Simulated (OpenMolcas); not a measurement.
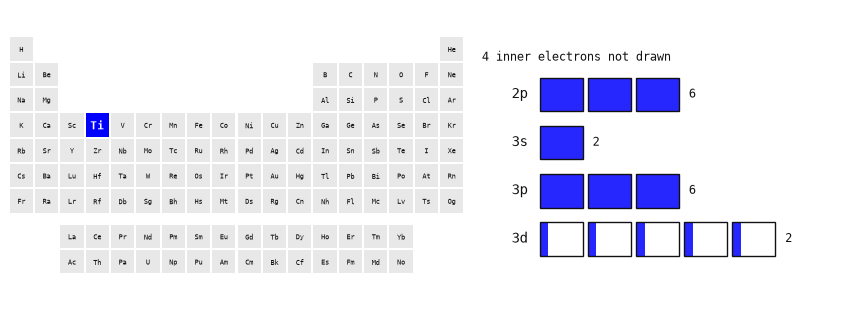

*Left, the place of titanium in the periodic table; right, the outer shells of the leading configuration of the lowest level: a box for each of the 2l + 1 orbitals, shaded by the share of the shell that is filled, with the electron count at the right.*

Multiconfigurational calculation, with input and output: Ti²⁺

System: Ti²⁺, among 6 point charges of −1 e at 1.73 Å, octahedron (Oh), whose field is part of the energies.
Method: state-averaged CASSCF, active space 2 electrons in the shell 3d, basis ANO-RCC-VDZP, DKH2 scalar Hamiltonian, spin-orbit coupling by RASSI with atomic mean-field integrals (OpenMolcas).

## Input file
```
&GATEWAY
Coord
1

Ti 0.0 0.0 0.0
Basis=ANO-RCC-VDZP
Group=XYZ
NoMove
AngMom=0.0 0.0 0.0
AMFI
XField
3 Angstrom 0
1.730000 0.000000 0.000000 -1.000000
0.000000 1.730000 0.000000 -1.000000
0.000000 0.000000 1.730000 -1.000000
&SEWARD
&RASSCF
FileOrb=start.orb
Symmetry=1
Spin=3
nActEl=2 0 0
Inactive=3 6
Ras2=5 0
CIRoot=10 10 1
SDav=10
CIMx=300
Iter=120 100
PrWF=0.3
OrbListing=Nothing
MaxOrb=0
>>> COPY $Project.JobIph JOB001
&RASSCF
FileOrb=start.orb
Symmetry=1
Spin=1
nActEl=2 0 0
Inactive=3 6
Ras2=5 0
CIRoot=15 15 1
SDav=15
CIMx=300
Iter=120 100
PrWF=0.3
OrbListing=Nothing
MaxOrb=0
>>> COPY $Project.JobIph JOB002
&RASSI
NrOfJobIphs=2 10 15
1 2 3 4 5 6 7 8 9 10
1 2 3 4 5 6 7 8 9 10 11 12 13 14 15
IphNames
JOB001
JOB002
EJob
SpinOrbit
DIPRint=1.0
SOCoupling=1000.0
Subsets=2
Property=9
'ANGMOM' 1 'ANGMOM' 2 'ANGMOM' 3 'MLTPL  1' 1 'MLTPL  1' 2 'MLTPL  1' 3
'AMFI' 1 'AMFI' 2 'AMFI' 3
SOProperty=3
'ANGMOM' 1 'ANGMOM' 2 'ANGMOM' 3
```

The file start.orb holds starting orbitals from an earlier step. A driver script formed the levels outside the program, from RASSI's spin-orbit matrix and the active-space energies, averaged over the components of each term or state.

Command:
```bash
OMP_NUM_THREADS=1 MOLCAS_MEM=1689 MOLCAS_PROJECT=a pymolcas a.inp > a.log  # once for each step of the input, in one work folder
```

## Log (extracts)
```
--- SEWARD ---
Basis set label: TI.ANO-RCC...5S4P2D1F.

      Electronic valence basis set:
      ------------------
      Associated Effective Charge  22.000000 au
      Associated Actual Charge     22.000000 au
      Nuclear Model: Point charge

      Shell  nPrim  nBasis  Cartesian Spherical Contaminant
         s      21       5        X
         p      15       4        X
         d      10       2                 X
         f       6       1                 X
                  Relativistic Douglas-Kroll-Hess integrals:
                    - DKH order of Hamiltonian: 2
                    - DKH order of Properties : 0
                  Atomic mean-field integrals
--- RASSCF ---
Wave function specifications:
      -----------------------------

      Number of closed shell electrons          18
      Number of electrons in active shells       2
      Max number of holes in RAS1 space          0
      Max nr of electrons in RAS3 space          0
      Number of inactive orbitals                9
      Number of active orbitals                  5
      Number of secondary orbitals              20
      Spin quantum number                      1.0
      State symmetry                             1
Orbital specifications:
      -----------------------

      Symmetry species                           1   2
                                                ag  au
      Frozen orbitals                            0   0
      Inactive orbitals                          3   6
      Active orbitals                            5   0
      RAS1 orbitals                              0   0
      RAS2 orbitals                              5   0
      RAS3 orbitals                              0   0
      Secondary orbitals                         7  13
      Deleted orbitals                           0   0
      Number of basis functions                 15  19
      Number of CSFs                            10
      Number of root(s) required                10
      Iter CI   SX   CI       RASSCF       Energy    max ROT     max BLB   max BLB  Level Ln srch  Step   QN
          iter iter root      energy       change     param      element    value   shift minimum  type update
 Nr of preliminary CI iterations:   1
        1   1    5    0  -855.72391943    0.00E+00  -6.41E-02    4  10 2 -5.46E-02*  0.68   0.00    SX    NO
        2   1    5    0  -855.73189969   -7.98E-03*  2.33E-02    5  11 2  1.34E-02*  0.71   0.00    SX    NO
        3   1    5    0  -855.73311862   -1.22E-03*  1.28E-02    8  15 1  6.57E-03*  0.71   0.00    SX    NO
        4   1    5    0  -855.73344518   -3.27E-04* -6.61E-03    8  15 1  3.38E-03*  0.71   0.00    SX    NO
        5   1    4    0  -855.73353605   -9.09E-05*  7.25E-03    8  15 1  1.75E-03*  0.71   2.12    LS   YES
        6   1    4    0  -855.73357132   -3.53E-05*  3.75E-04    5  11 2 -4.50E-04*  0.71   1.02    QN   YES
        7   1    4    0  -855.73357173   -4.11E-07*  2.61E-04    5  11 2 -1.84E-04*  0.71   1.70    LS   YES
        8   1    4    0  -855.73357182   -8.33E-08* -1.57E-04    6  16 2  7.55E-05   0.71   1.00    QN   YES
        9   1    4    0  -855.73357184   -2.45E-08*  4.11E-05    4   7 2  3.69E-05   0.71   1.32    QN   YES
       10   1    3    0  -855.73357184   -3.32E-09   7.39E-06    6   9 2  1.21E-05   0.71   1.16    QN   YES
      Convergence after 10 iterations
       11   1    3    0  -855.73357184   -1.91E-10   7.39E-06    4   7 2  2.39E-06   0.71   1.16    QN   YES
      Natural orbitals and occupation numbers for root  1
      sym 1:   0.054205   0.945795  -0.000000   0.945795   0.054205
      Natural orbitals and occupation numbers for root  2
      sym 1:   0.985891   0.985891  -0.000000   0.014109   0.014109
      Natural orbitals and occupation numbers for root  3
      sym 1:   0.000000   0.014109   0.985891   0.985891   0.014109
::    RASSCF root number  1 Total energy:   -855.78631858
::    RASSCF root number  2 Total energy:   -855.78631858
::    RASSCF root number  3 Total energy:   -855.78631858
::    RASSCF root number  4 Total energy:   -855.74066889
::    RASSCF root number  5 Total energy:   -855.74066889
::    RASSCF root number  6 Total energy:   -855.74066889
::    RASSCF root number  7 Total energy:   -855.69001767
::    RASSCF root number  8 Total energy:   -855.69001767
::    RASSCF root number  9 Total energy:   -855.69001767
::    RASSCF root number 10 Total energy:   -855.68470301
--- RASSCF ---
Wave function specifications:
      -----------------------------

      Number of closed shell electrons          18
      Number of electrons in active shells       2
      Max number of holes in RAS1 space          0
      Max nr of electrons in RAS3 space          0
      Number of inactive orbitals                9
      Number of active orbitals                  5
      Number of secondary orbitals              20
      Spin quantum number                      0.0
      State symmetry                             1
Orbital specifications:
      -----------------------

      Symmetry species                           1   2
                                                ag  au
      Frozen orbitals                            0   0
      Inactive orbitals                          3   6
      Active orbitals                            5   0
      RAS1 orbitals                              0   0
      RAS2 orbitals                              5   0
      RAS3 orbitals                              0   0
      Secondary orbitals                         7  13
      Deleted orbitals                           0   0
      Number of basis functions                 15  19
      Number of CSFs                            15
      Number of root(s) required                15
      Iter CI   SX   CI       RASSCF       Energy    max ROT     max BLB   max BLB  Level Ln srch  Step   QN
          iter iter root      energy       change     param      element    value   shift minimum  type update
 Nr of preliminary CI iterations:   1
        1   1    4    0  -855.67900687    0.00E+00   1.62E-02    8  15 1 -8.37E-03*  0.70   0.00    SX    NO
        2   1    5    0  -855.67971420   -7.07E-04*  6.45E-03    4  12 2 -7.40E-03*  0.69   0.00    SX    NO
        3   1    5    0  -855.67986839   -1.54E-04*  3.32E-03    4  12 2 -3.09E-03*  0.69   0.00    SX    NO
        4   1    5    0  -855.67990827   -3.99E-05* -1.66E-03    4  12 2 -1.56E-03*  0.69   0.00    SX    NO
        5   1    4    0  -855.67991869   -1.04E-05*  1.72E-03    4  12 2 -7.71E-04*  0.69   2.05    LS   YES
        6   1    4    0  -855.67992240   -3.71E-06* -2.08E-05    4   9 2  8.36E-05   0.69   1.01    QN   YES
        7   1    4    0  -855.67992241   -9.71E-09   2.61E-05    4   9 2  3.06E-05   0.69   1.63    QN   YES
      Convergence after  7 iterations
        8   1    4    0  -855.67992241   -1.91E-09   2.61E-05    4   9 2 -1.87E-06   0.69   1.63    QN   YES
      Natural orbitals and occupation numbers for root  1
      sym 1:   0.048974   0.952623   0.048366   0.950037   0.000000
      Natural orbitals and occupation numbers for root  2
      sym 1:   0.994405   0.929623   0.000003   0.031239   0.044730
      Natural orbitals and occupation numbers for root  3
      sym 1:   0.038402   0.957917   0.000000   0.967206   0.036475
::    RASSCF root number  1 Total energy:   -855.73717919
::    RASSCF root number  2 Total energy:   -855.73717919
::    RASSCF root number  3 Total energy:   -855.73717919
::    RASSCF root number  4 Total energy:   -855.73582792
::    RASSCF root number  5 Total energy:   -855.73582792
::    RASSCF root number  6 Total energy:   -855.68688429
::    RASSCF root number  7 Total energy:   -855.68048304
::    RASSCF root number  8 Total energy:   -855.68048304
::    RASSCF root number  9 Total energy:   -855.68048304
::    RASSCF root number 10 Total energy:   -855.66849575
::    RASSCF root number 11 Total energy:   -855.66849575
::    RASSCF root number 12 Total energy:   -855.66849575
::    RASSCF root number 13 Total energy:   -855.62082303
::    RASSCF root number 14 Total energy:   -855.62082303
::    RASSCF root number 15 Total energy:   -855.54017602
--- RASSI ---
SPIN-FREE ENERGIES:
  (Shifted by EMIN (a.u.) =       -855.7863185766)

 SF State       Relative EMIN(au)   Rel lowest level(eV)    D:o, cm**(-1)      L_eff

     1             0.0000000000        0.0000000000              0.0000         2.9
     2             0.0000000000        0.0000000000              0.0000         2.9
     3             0.0000000000        0.0000000000              0.0000         2.9
     4             0.0456496817        1.2421911200          10018.9471         3.0
     5             0.0456496817        1.2421911200          10018.9471         3.0
     6             0.0456496817        1.2421911200          10018.9471         3.0
    11             0.0491393840        1.3371507579          10784.8482         2.8
    12             0.0491393840        1.3371507579          10784.8482         2.8
    13             0.0491393840        1.3371507579          10784.8482         2.8
    14             0.0504906569        1.3739207680          11081.4183         3.0
    15             0.0504906569        1.3739207680          11081.4183         3.0
     8             0.0963009066        2.6204811648          21135.6060         1.2
     9             0.0963009066        2.6204811648          21135.6060         1.2
     7             0.0963009066        2.6204811648          21135.6060         1.2
    16             0.0994342876        2.7057448069          21823.3036         3.4
    10             0.1016155642        2.7651003672          22302.0385         3.0
    17             0.1058355320        2.8799315396          23228.2144         3.4
    18             0.1058355320        2.8799315396          23228.2144         3.4
    19             0.1058355320        2.8799315396          23228.2144         3.4
    20             0.1178228305        3.2061225498          25859.1223         4.0
    21             0.1178228305        3.2061225498          25859.1223         4.0
    22             0.1178228305        3.2061225498          25859.1223         4.0
    23             0.1654955476        4.5033632671          36322.0743         3.2
    24             0.1654955476        4.5033632671          36322.0743         3.2
    25             0.2461425578        6.6978802132          54022.0471         1.7
     Dipole printing threshold changed to   1.00000000E+00
Eigenvalues of complex Hamiltonian:
   -----------------------------------
  (Shifted by EMIN (a.u.) =       -855.7863185766)

 SO State       Relative EMIN(au)   Rel lowest level(eV)    D:o, cm**(-1)     J-value

     1            -0.0003643146        0.0000000000              0.0000         2.1
     2            -0.0003643146        0.0000000000              0.0000         2.2
     3            -0.0003531162        0.0003047231              2.4578         2.2
     4            -0.0003531162        0.0003047231              2.4578         2.2
     5            -0.0003531162        0.0003047231              2.4578         2.2
     6             0.0003352996        0.0190374721            153.5476         2.2
     7             0.0003352996        0.0190374721            153.5476         3.1
     8             0.0003352996        0.0190374721            153.5476         3.1
     9             0.0006811078        0.0284473930            229.4437         3.1
    10             0.0454072347        1.2455073064          10045.6939         2.4
    11             0.0454072347        1.2455073064          10045.6939         2.4
    12             0.0454072347        1.2455073064          10045.6939         2.5
    13             0.0454096194        1.2455721974          10046.2173         2.4
    14             0.0457738958        1.2554846625          10126.1667         2.8
    15             0.0457738958        1.2554846625          10126.1667         2.8
    16             0.0457738958        1.2554846625          10126.1667         2.5
    17             0.0457812950        1.2556860049          10127.7906         2.9
    18             0.0457812950        1.2556860049          10127.7906         2.5
    19             0.0492533749        1.3501661135          10889.8241         2.3
    20             0.0492533749        1.3501661135          10889.8241         2.3
    21             0.0492533749        1.3501661135          10889.8241         2.2
    22             0.0504857102        1.3836996651          11160.2904         2.4
    23             0.0504857102        1.3836996651          11160.2904         2.4
    24             0.0957845369        2.6163435335          21102.2337         0.6
    25             0.0960786682        2.6243472540          21166.7881         0.9
    26             0.0960786682        2.6243472540          21166.7881         0.9
    27             0.0960786682        2.6243472540          21166.7881         1.1
    28             0.0965183194        2.6363107722          21263.2804         1.8
    29             0.0965183194        2.6363107722          21263.2804         1.1
    30             0.0965183194        2.6363107722          21263.2804         1.8
    31             0.0965306890        2.6366473662          21265.9952         2.0
    32             0.0965306890        2.6366473662          21265.9952         1.1
    33             0.0995008145        2.7174685994          21917.8624         2.7
    34             0.1015648925        2.7736350223          22370.8751         2.5
    35             0.1015648925        2.7736350223          22370.8751         2.7
    36             0.1015648925        2.7736350223          22370.8751         2.5
    37             0.1059103010        2.8918796112          23324.5821         2.6
    38             0.1059103010        2.8918796112          23324.5821         2.6
    39             0.1059103010        2.8918796112          23324.5821         2.8
    40             0.1178256174        3.2161118904          25939.6918         3.7
    41             0.1178256174        3.2161118904          25939.6918         3.7
Weights of the five most important spin-orbit-free states for each spin-orbit state.

 SO State  Total energy (au)           Spin-free states, spin, and weights
 -------------------------------------------------------------------------------------------------------
    1        -0.000364       3 1.0  0.4668    2 1.0  0.4572    1 1.0  0.0756    6 1.0  0.0002   14 0.0  0.0001
    2        -0.000364       1 1.0  0.5907    2 1.0  0.2092    3 1.0  0.1996    4 1.0  0.0002    5 1.0  0.0002
    3        -0.000353       3 1.0  0.4823    2 1.0  0.3325    1 1.0  0.1850    4 1.0  0.0001    5 1.0  0.0000
    4        -0.000353       1 1.0  0.3720    3 1.0  0.3553    2 1.0  0.2725    6 1.0  0.0000    4 1.0  0.0000
    5        -0.000353       1 1.0  0.4428    2 1.0  0.3948    3 1.0  0.1622    6 1.0  0.0001    5 1.0  0.0000
    6         0.000335       3 1.0  0.4924    2 1.0  0.4884    1 1.0  0.0191    4 1.0  0.0001    5 1.0  0.0001
    7         0.000335       3 1.0  0.4993    1 1.0  0.4889    2 1.0  0.0117    6 1.0  0.0001    4 1.0  0.0000
    8         0.000335       2 1.0  0.4998    1 1.0  0.4918    3 1.0  0.0082    6 1.0  0.0001    5 1.0  0.0000
    9         0.000681       1 1.0  0.3333    3 1.0  0.3333    2 1.0  0.3333   16 0.0  0.0000    9 1.0  0.0000
   10         0.045407       6 1.0  0.4846    5 1.0  0.4165    4 1.0  0.0681   12 0.0  0.0178   13 0.0  0.0127
   11         0.045407       6 1.0  0.4845    4 1.0  0.4165    5 1.0  0.0681   13 0.0  0.0178   12 0.0  0.0127
   12         0.045407       4 1.0  0.4846    5 1.0  0.4845   11 0.0  0.0305   10 1.0  0.0002    3 1.0  0.0001
```

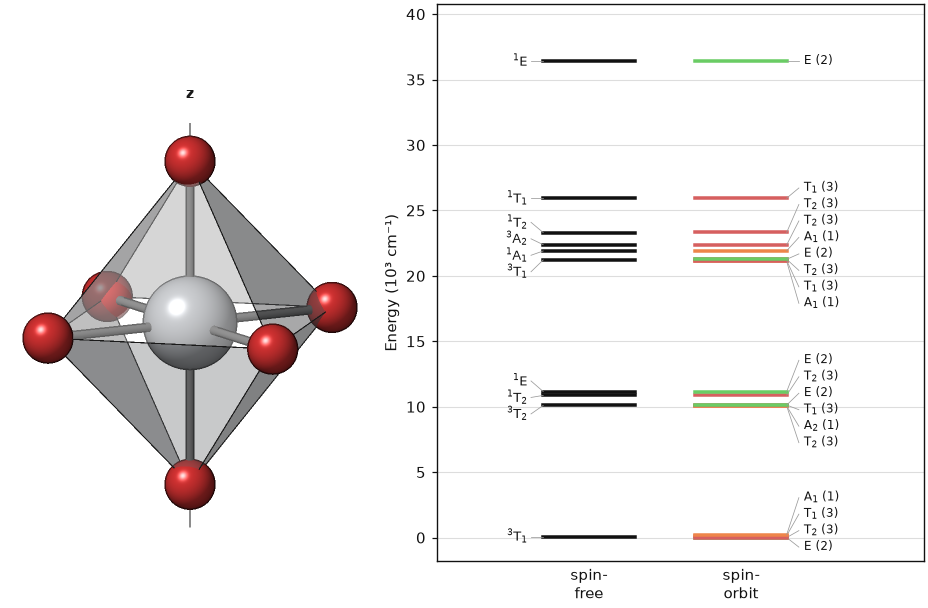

*Ti²⁺ (3d²) among 6 point charges of −1 e at 1.73 Å, arranged as: octahedron (Oh), with its levels. Labels give the representation in O, Td, D4 or D3 as the site allows (double group for half-integer spin) where it could be assigned and, in brackets, the degeneracy; spin-free states, where drawn, share the zero of the spin-orbit levels.*

The ground level is E, doubly degenerate, 100 % from states of spin multiplicity 3. Its principal g values are all close to zero. The next level lies at 2.5 cm⁻¹ (T₂). The lowest spin-free state is ³T₁, from the free-ion F term; of the same spin there follow at 10,000 cm⁻¹ (³T₂), 21,100 cm⁻¹ (³T₁) and 22,300 cm⁻¹ (³A₂) above it.

## Results in brief

```
                                 quantity                                                                 value
                                  outcome                                                             converged
      energy of the lowest spin-free term                                                    −855.78632 hartree
    energy of the lowest spin-orbit level                                                    −855.78668 hartree
largest spread among components of a term                                                              0.0 cm⁻¹
                                 hardware  1 thread of Arm Neoverse V1, 24 GiB of memory available, shared host
                                wall time                                                                 5.5 s
```

## Notes

Without dynamic correlation the splittings between terms come out too large, often by 20 to 50 %. Limits: point charges lack covalency, field too small at true ligand charges.
